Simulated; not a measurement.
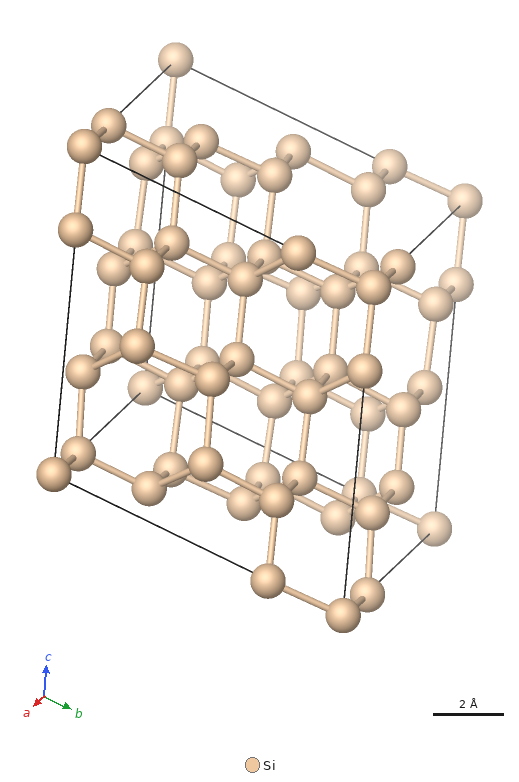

Figure 1. The structure as given in the input (ball-and-stick view of the cell of the calculation, seen slightly off an axis).

## Run report: Si, geometry relaxation (part 1 of 2)

- system: Si (32 atoms in the cell)
- method: DFT PBE, scalar-relativistic, plane waves, PAW, no spin polarisation

The structure derives from a Materials Project entry. It belongs to a series of runs on one base structure; here: the perfect supercell shaken and relaxed.

What the program printed:
```
Engine: dft, aarch64-unknown-linux-gnu
Pseudopotentials: kind: paw
Pseudopotential: Si, paw, valence charge 4, recommended cutoff 420 eV (normal), Si.paw
Functional definition: PBE
  parameter kappa = 0.804
  parameter beta = 0.06672455060314922
  exchange = pbe_x(kappa = kappa, mu = beta*pi^2/3)
  correlation = pbe_c(beta = beta)
Crystal: 32 atoms, lattice volume = 654.703 Å³
Basis set: ecut = 420 eV, 12839 PW (Γ), exchange–correlation on 128×128×128 points (8 copies of the dense FFT grid, shifted against one another)
Bands: 96, of which v1, the nominal top of the filled ones, is band 64 counted from 1 (63 counted from 0)
Symmetry: 1 space group operations
Space group: P1 (ITA 1), of the structure as read, at distance tolerance 8.7e-5 Å
k-points: 4 of 8 (time reversal used)
Non-local potential: Si, projectors of the file, l = 0: 2, l = 1: 2, l = 2: 2
PAW form: soft (Blöchl's): semilocal exchange-correlation on the pseudo side does not see the compensation charge
PAW one-centre angular grid: Si, 110 points (default); XC on 64 Gauss nodes
Initial density: superposition of atomic densities (neutral atoms: chi_scale 0, normalization atom), corrected by the library's trained network
Initial wavefunctions: pseudopotential atomic-orbital guess
Functional: x = pbe(κ = 0.804, μ = 0.2195149727645171), c = pbe(β = 0.06672455060314922)
SCF iter   1: F=—  HF=-20344.636737 eV  |F-HF|=—  |Δ(HF+E_count)|=         —  Δρ=1.21e-3  dr2=7.82e-3  ethr=1.77e-3  ⟨swp⟩=6.2  Hψ=1823  notcnv=0  defer=50
preconditioner: auto → Resta (q_TF=auto, 2.079 Å⁻¹)  ε∞=5.4  [insulator: Δε(μ)=1.135 eV  Ē_g=7.815 eV  σ=0.020 eV  W_gap=1.00  n_scr=86 (ndim 8)  ℏωp=16.4 eV  f_vac=0.000  D(μ)=0.00/eV (n_scr^D=0)  ε∞_Penn≈5.4]
SCF iter   2: F=—  HF=-20344.641128 eV  |F-HF|=—  |Δ(HF+E_count)|=   4.39e-3  Δρ=6.14e-4  dr2=1.73e-3  ethr=6.11e-6  ⟨swp⟩=2.0  Hψ=643  notcnv=0  defer=91
SCF iter   3: F=—  HF=-20344.642079 eV  |F-HF|=—  |Δ(HF+E_count)|=   9.52e-4  Δρ=1.32e-4  dr2=9.81e-5  ethr=1.35e-6  ⟨swp⟩=2.5  Hψ=510  notcnv=0  defer=91
iter 4 did not close the SCF: its close was put off for the readings that it lacked (scf_convergence_deferred on its scf_iter line)
SCF iter   4: F=-20344.642114 eV  HF=-20344.642113 eV  |F-HF|=1.20e-6  |Δ(HF+E_count)|=   3.37e-5  Δρ=2.63e-5  dr2=6.37e-6  ethr=7.66e-8  ⟨swp⟩=2.5  Hψ=547  notcnv=0  defer=91
iter 5 did not close the SCF: its close was put off for the readings that it lacked (scf_convergence_deferred on its scf_iter line)
SCF iter   5: F=-20344.642115 eV  HF=-20344.642115 eV  |F-HF|=4.42e-8  |Δ(HF+E_count)|=   2.05e-6  Δρ=7.21e-6  dr2=7.80e-7  ethr=4.98e-9  ⟨swp⟩=2.2  Hψ=481  notcnv=0  defer=91
SCF iter   6: F=-20344.642115 eV  HF=-20344.642115 eV  |F-HF|=2.49e-8  |Δ(HF+E_count)|=   2.93e-7  Δρ=1.57e-6  dr2=2.19e-8  ethr=6.10e-10  ⟨swp⟩=11.5  Hψ=1860  notcnv=0
SCF 1 converged in 6 iterations: F = -20344.642115 eV  dr2 = 2.19e-8
  greatest PAW one-centre occupation: 0.637 electrons in one spin orbital (limit 2), on the Si atom at site 11 (counted from 0), in its partial waves of l = 0
relax step   1: F+E_penalty+E_count = -20344.64211548 eV  Δ(F+E_penalty+E_count) = +0.000e0 eV  max|allowed force component| = 1.492e0 eV/Å  Δτ_max = 0.0000 Å  (6 SCF iters, dr2 threshold 2.25e-5 eV, accepted)
Initial density: handed on by an earlier stage of this run
Initial wavefunctions: those handed on with the density
iter 1 solved again at ethr=1.75e-4 eV; its pass at ethr=3.10e-3 eV (dr2=2.24e-1 eV) is discarded
SCF iter   1: F=—  HF=-20345.809466 eV  |F-HF|=—  |Δ(HF+E_count)|=         —  Δρ=5.58e-3  dr2=2.26e-1  ethr=1.75e-4  ⟨swp⟩=2.0  Hψ=1440  notcnv=0  defer=91
preconditioner: auto → Resta (q_TF=auto, 2.079 Å⁻¹)  ε∞=5.4  [insulator: Δε(μ)=1.354 eV  Ē_g=7.839 eV  σ=0.020 eV  W_gap=1.00  n_scr=86 (ndim 8)  ℏωp=16.4 eV  f_vac=0.000  D(μ)=0.00/eV (n_scr^D=0)  ε∞_Penn≈5.4]
SCF iter   2: F=—  HF=-20345.773067 eV  |F-HF|=—  |Δ(HF+E_count)|=   3.64e-2  Δρ=2.93e-3  dr2=4.67e-2  ethr=1.75e-4  ⟨swp⟩=2.5  Hψ=491  notcnv=0  defer=91
SCF iter   3: F=—  HF=-20345.767641 eV  |F-HF|=—  |Δ(HF+E_count)|=   5.43e-3  Δρ=4.72e-4  dr2=1.08e-3  ethr=3.65e-5  ⟨swp⟩=4.0  Hψ=611  notcnv=0  defer=91
SCF iter   4: F=—  HF=-20345.767848 eV  |F-HF|=—  |Δ(HF+E_count)|=   2.07e-4  Δρ=6.77e-5  dr2=4.58e-5  ethr=8.44e-7  ⟨swp⟩=2.0  Hψ=599  notcnv=0  defer=91
SCF iter   5: F=-20345.767872 eV  HF=-20345.767870 eV  |F-HF|=2.06e-6  |Δ(HF+E_count)|=   2.20e-5  Δρ=1.76e-5  dr2=2.97e-6  ethr=3.58e-8  ⟨swp⟩=14.5  Hψ=2083  notcnv=0
SCF 2 converged in 5 iterations: F = -20345.767872 eV  dr2 = 2.97e-6
  greatest PAW one-centre occupation: 0.633 electrons in one spin orbital (limit 2), on the Si atom at site 23 (counted from 0), in its partial waves of l = 0
relax step   2: F+E_penalty+E_count = -20345.76787198 eV  Δ(F+E_penalty+E_count) = -1.126e0 eV  max|allowed force component| = 4.713e-1 eV/Å  Δτ_max = 0.1150 Å  (5 SCF iters, dr2 threshold 1.00e-4 eV, accepted)
SCF iter   1: F=—  HF=-20345.857947 eV  |F-HF|=—  |Δ(HF+E_count)|=         —  Δρ=1.81e-3  dr2=2.49e-2  ethr=1.66e-4  ⟨swp⟩=3.0  Hψ=803  notcnv=0  defer=91
preconditioner: auto → Resta (q_TF=auto, 2.079 Å⁻¹)  ε∞=5.4  [insulator: Δε(μ)=1.390 eV  Ē_g=7.842 eV  σ=0.020 eV  W_gap=1.00  n_scr=86 (ndim 8)  ℏωp=16.4 eV  f_vac=0.000  D(μ)=0.00/eV (n_scr^D=0)  ε∞_Penn≈5.4]
SCF iter   2: F=—  HF=-20345.853655 eV  |F-HF|=—  |Δ(HF+E_count)|=   4.29e-3  Δρ=9.37e-4  dr2=5.03e-3  ethr=1.95e-5  ⟨swp⟩=1.0  Hψ=444  notcnv=0  defer=91
SCF iter   3: F=—  HF=-20345.852613 eV  |F-HF|=—  |Δ(HF+E_count)|=   1.04e-3  Δρ=1.46e-4  dr2=9.30e-5  ethr=3.93e-6  ⟨swp⟩=2.8  Hψ=466  notcnv=0  defer=91
SCF iter   4: F=-20345.852641 eV  HF=-20345.852640 eV  |F-HF|=8.14e-7  |Δ(HF+E_count)|=   2.72e-5  Δρ=2.29e-5  dr2=4.00e-6  ethr=1.08e-8  ⟨swp⟩=13.8  Hψ=2321  notcnv=0
SCF 3 converged in 4 iterations: F = -20345.852641 eV  dr2 = 4.00e-6
  greatest PAW one-centre occupation: 0.633 electrons in one spin orbital (limit 2), on the Si atom at site 11 (counted from 0), in its partial waves of l = 0
relax step   3: F+E_penalty+E_count = -20345.85264082 eV  Δ(F+E_penalty+E_count) = -8.477e-2 eV  max|allowed force component| = 3.249e-3 eV/Å  Δτ_max = 0.0359 Å  (4 SCF iters, dr2 threshold 1.39e-5 eV, accepted)
iter 1 solved again at ethr=3.13e-9 eV; its pass at ethr=3.10e-3 eV (dr2=4.01e-6 eV) is discarded
SCF iter   1: F=—  HF=-20345.853219 eV  |F-HF|=—  |Δ(HF+E_count)|=         —  Δρ=2.30e-5  dr2=4.01e-6  ethr=3.13e-9  ⟨swp⟩=1.0  Hψ=920  notcnv=0
preconditioner: auto → Resta (q_TF=auto, 2.079 Å⁻¹)  ε∞=5.4  [insulator: Δε(μ)=1.394 eV  Ē_g=7.839 eV  σ=0.020 eV  W_gap=1.00  n_scr=86 (ndim 8)  ℏωp=16.4 eV  f_vac=0.000  D(μ)=0.00/eV (n_scr^D=0)  ε∞_Penn≈5.4]
SCF iter   2: F=—  HF=-20345.852641 eV  |F-HF|=—  |Δ(HF+E_count)|=   5.78e-4  Δρ=1.43e-5  dr2=1.38e-6  ethr=3.13e-9  ⟨swp⟩=1.8  Hψ=404  notcnv=0
SCF iter   3: F=-20345.852642 eV  HF=-20345.852642 eV  |F-HF|=3.51e-8  |Δ(HF+E_count)|=   9.34e-7  Δρ=2.10e-6  dr2=4.62e-8  ethr=7.81e-11  ⟨swp⟩=4.0  Hψ=1689  notcnv=0
SCF 4 converged in 3 iterations: F = -20345.852642 eV  dr2 = 4.62e-8
  greatest PAW one-centre occupation: 0.632 electrons in one spin orbital (limit 2), on the Si atom at site 11 (counted from 0), in its partial waves of l = 0
relax step   4: F+E_penalty+E_count = -20345.85264191 eV  Δ(F+E_penalty+E_count) = -1.093e-6 eV  max|allowed force component| = 3.365e-3 eV/Å  Δτ_max = 0.0000 Å  (3 SCF iters, accepted)
```

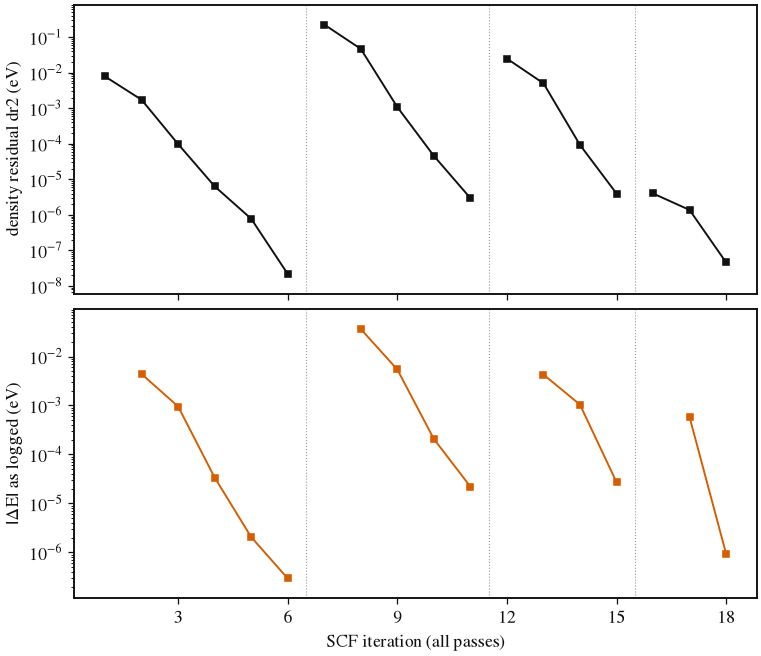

Figure 2. Convergence of the self-consistent field: density residual dr2 and size of the energy change against the SCF iteration. The dotted lines part the SCF passes of the relaxation: geometry steps, rejected trials and re-solves on a re-selected basis. The passes take 6, 5, 4 and 3 iterations.

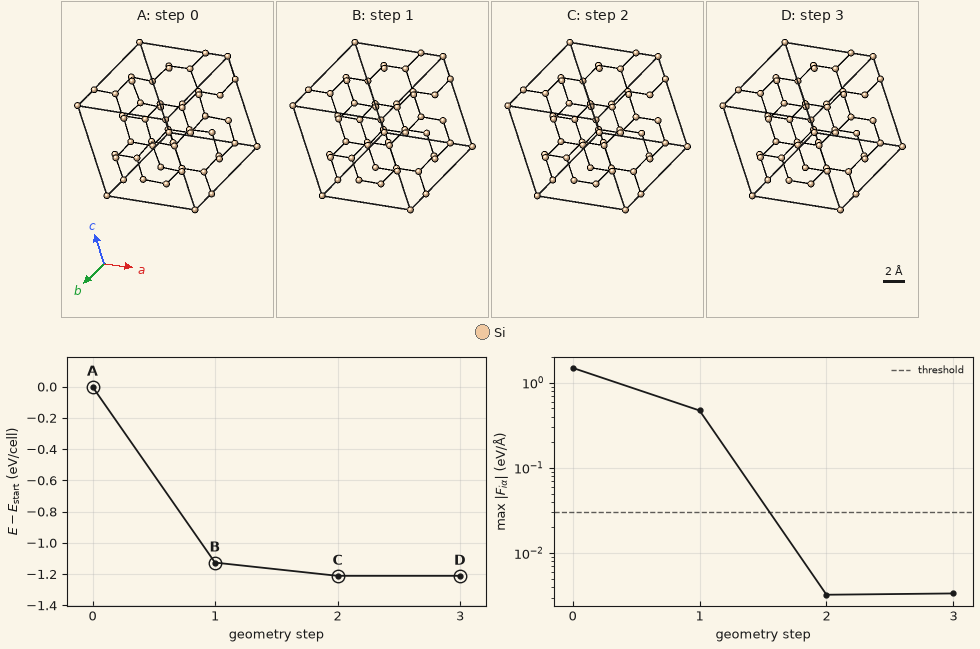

Figure 3. Frames of the relaxation (ball-and-stick view of the cell of the calculation, seen at an oblique angle) above the curves, on which the letters mark them (the first geometry is step 0 here and step 1 in the log).

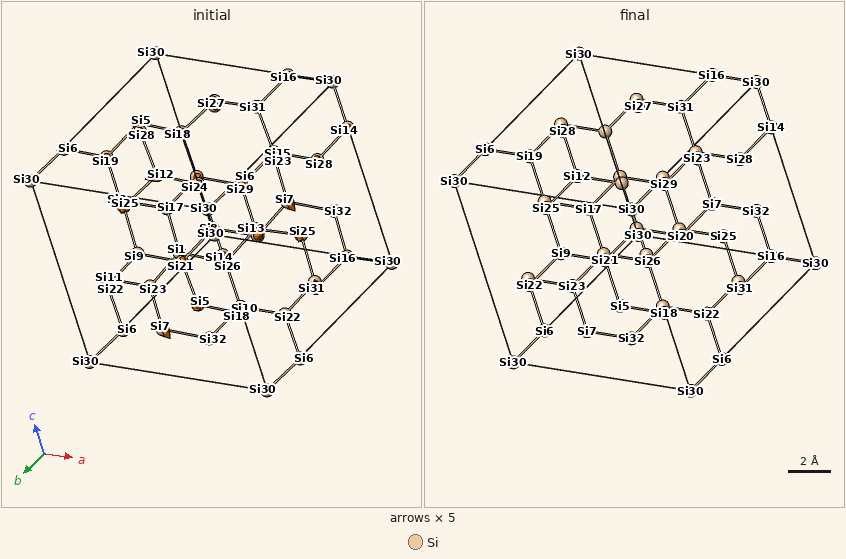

Figure 4. Before (left) and after (right) the relaxation, at one scale (ball-and-stick view of the cell of the calculation, seen at an oblique angle). The orange arrows give the displacements, magnified 5 times. The atom that moves furthest is Si12 (0.13 Å). The lattice vectors keep their values. Among the contacts that change: Si12–Si24 2.223 → 2.368 Å, Si1–Si26 2.513 → 2.369 Å, Si7–Si23 2.234 → 2.368 Å, Si7–Si32 2.490 → 2.369 Å. Among the angles that change: Si23–Si1–Si26 103.6° → 109.5°, Si28–Si15–Si31 114.6° → 109.5°, Si1–Si26–Si13 104.4° → 109.5°. The space group (tolerance 0.01 Å) goes from P1 (No. 1) to Fd-3m (No. 227). After 3 geometry steps the energy has fallen by 1.211 eV per cell of the calculation. The largest force component goes from 1.5 to 0.0034 eV/Å. (Atoms are counted from 1 in the order of the input.)

```
SCF converged after 3 iterations
Free energy (F): -20345.852642 eV
Harris-Foulkes:  -20345.852642 eV  (|F-HF|=3.51e-8)
Internal energy: -20345.852642 eV  (E = F + TS)
E sigma→0 (E₀):  -20345.852642 eV
Fermi energy:    5.957570 eV
--- Per-component energies (eV) ---
  E_band       = 128.611536
  E_kinetic    = 1282.637436
  E_local      = -898.815763  (includes V_loc(G=0)·N_el)
  E_nonlocal   = 827.975968
  E_hartree    = 243.105535
  E_xc         = -1762.009130
  E_vxc        = -1490.534324  (∫ρ·V_xc dr)
  E_paw        = -16408.570596  (= ΣΔE_a)
  E_vpaw       = -78.863390  (= ΣTr[D̂ρ^β])
  E_aug_tail   = 0.000204  (compensation charges beyond the density's cutoff)
  E_ewald      = -3630.176296
  E_smearing   = -0.000000  (= −TS)
  E_closure    = -0.000000  (closes the sum)
  Σ components = -20345.852642   (vs F -20345.852642, Δ=0.00e0)
--- Forces (eV/Å), atoms counted from 1 ---
  atom   1  Si     0.00045399    -0.00100559     0.00101691
  atom   2  Si    -0.00204425    -0.00051882    -0.00105099
  atom   3  Si    -0.00090037     0.00090886     0.00062424
  atom   4  Si     0.00292908     0.00011052     0.00007230
  atom   5  Si     0.00127069     0.00096243    -0.00195246
  atom   6  Si     0.00060736    -0.00008331    -0.00110588
  atom   7  Si    -0.00274009     0.00223764    -0.00316942
  atom   8  Si    -0.00065669    -0.00097995     0.00259035
  atom   9  Si    -0.00135736    -0.00124196    -0.00092820
  atom  10  Si     0.00030871    -0.00000940     0.00236295
  atom  11  Si    -0.00005644     0.00014390     0.00016949
  atom  12  Si     0.00170476     0.00300110     0.00215762
  atom  13  Si     0.00234879     0.00062430    -0.00218222
  atom  14  Si     0.00012365    -0.00158340    -0.00336543
  atom  15  Si     0.00137956    -0.00033405     0.00245662
  atom  16  Si     0.00011957    -0.00020012    -0.00123954
  atom  17  Si     0.00037215    -0.00098536     0.00178109
  atom  18  Si    -0.00100300     0.00099020     0.00001914
  atom  19  Si     0.00161513    -0.00144808    -0.00105373
  atom  20  Si    -0.00016064     0.00152333     0.00021770
  atom  21  Si    -0.00065250    -0.00209983     0.00008113
  atom  22  Si     0.00002630     0.00072366    -0.00034871
  atom  23  Si     0.00063430    -0.00225622     0.00307725
  atom  24  Si    -0.00270931    -0.00277613    -0.00098960
  atom  25  Si    -0.00228848     0.00227385    -0.00032771
  atom  26  Si     0.00227365     0.00229060     0.00164138
  atom  27  Si    -0.00062577    -0.00071729    -0.00066238
  atom  28  Si    -0.00012850     0.00126101    -0.00000583
  atom  29  Si    -0.00090660    -0.00169322    -0.00048231
  atom  30  Si    -0.00170101     0.00148348    -0.00026929
  atom  31  Si     0.00241374     0.00006366    -0.00023766
  atom  32  Si    -0.00066366    -0.00067322     0.00110163
  max |Σ_I F_I| component: 1.32e-5 eV/Å
--- Band table (eV) ---
  k-point 0: bands = ["-5.0237", "-5.0234", "-5.0234", "-5.0233", "-3.1464", "-3.1461", "-3.1459", "-3.1459", "-3.1457", "-3.1457", "-3.1456", "-3.1456", "-3.1455", "-3.1454", "-3.1453", "-3.1452", "-0.3196", "-0.3194", "-0.3193", "-0.3191", "-0.3190", "-0.3190", "-0.3190", "-0.3188", "-0.3187", "-0.3186", "-0.3185", "-0.3183", "2.1182", "2.1183", "2.1183", "2.1184", "2.5431", "2.5432", "2.5432", "2.5433", "2.5434", "2.5434", "2.5435", "2.5436", "2.5437", "2.5437", "2.5438", "2.5438", "3.8450", "3.8451", "3.8453", "3.8454", "3.8455", "3.8455", "3.8456", "3.8456", "3.8456", "3.8457", "3.8459", "3.8459", "5.2598", "5.2599", "5.2600", "5.2601", "5.2602", "5.2603", "5.2603", "5.2604", "7.5451", "7.5452", "7.5453", "7.5454", "7.5455", "7.5455", "7.5457", "7.5457", "7.5458", "7.5458", "7.5459", "7.5461", "7.9575", "7.9575", "7.9576", "7.9576", "9.4907", "9.4907", "9.4908", "9.4908", "9.4909", "9.4909", "9.4910", "9.4910", "10.4344", "10.4346", "10.4346", "10.4347", "10.4347", "10.4348", "10.4349", "10.4349"]
  k-point 1: bands = ["-5.5399", "-4.5040", "-4.5038", "-4.5037", "-4.5035", "-3.6812", "-3.6811", "-3.6810", "-3.6809", "-3.4582", "-2.7559", "-2.7557", "-2.7557", "-2.7555", "-1.6683", "-1.6682", "-1.6681", "-1.6680", "-0.5142", "-0.5141", "-0.5140", "-0.5139", "-0.2913", "-0.2912", "-0.2911", "-0.2910", "0.2914", "1.7353", "1.7354", "1.7355", "1.7355", "1.8764", "1.8765", "1.8765", "1.8766", "2.6669", "2.6669", "2.6670", "2.6670", "3.3535", "3.3536", "3.3536", "3.3537", "3.4526", "3.4527", "3.4803", "3.4804", "3.4804", "3.4806", "3.5841", "3.5842", "3.5843", "3.5844", "4.6048", "4.6049", "4.6049", "4.6050", "4.6512", "4.7623", "4.7624", "4.7624", "4.7625", "5.2188", "5.2190", "6.6547", "7.5808", "7.9900", "7.9901", "7.9901", "7.9902", "8.0167", "8.3124", "8.3125", "8.3125", "8.3125", "8.4453", "8.4454", "8.4455", "8.4455", "8.8675", "8.8676", "8.8677", "8.8677", "9.6101", "9.6102", "9.6103", "9.6104", "9.6720", "9.6720", "9.8247", "9.8247", "9.8247", "9.8248", "9.8656", "9.8657", "9.8658"]
```

The PBE relaxation behind this (32 atoms in its input) took 27 s of wall time on 8 threads of Arm Neoverse V1, with a peak memory of 1.4 GiB. Command: `dft run input.yaml --threads 8 --pin off --max-ram 16384MiB --backend cpu --events-out ev --progress --plain --runs-dir out`. The host was shared, so the time is rough. The program was a development build.
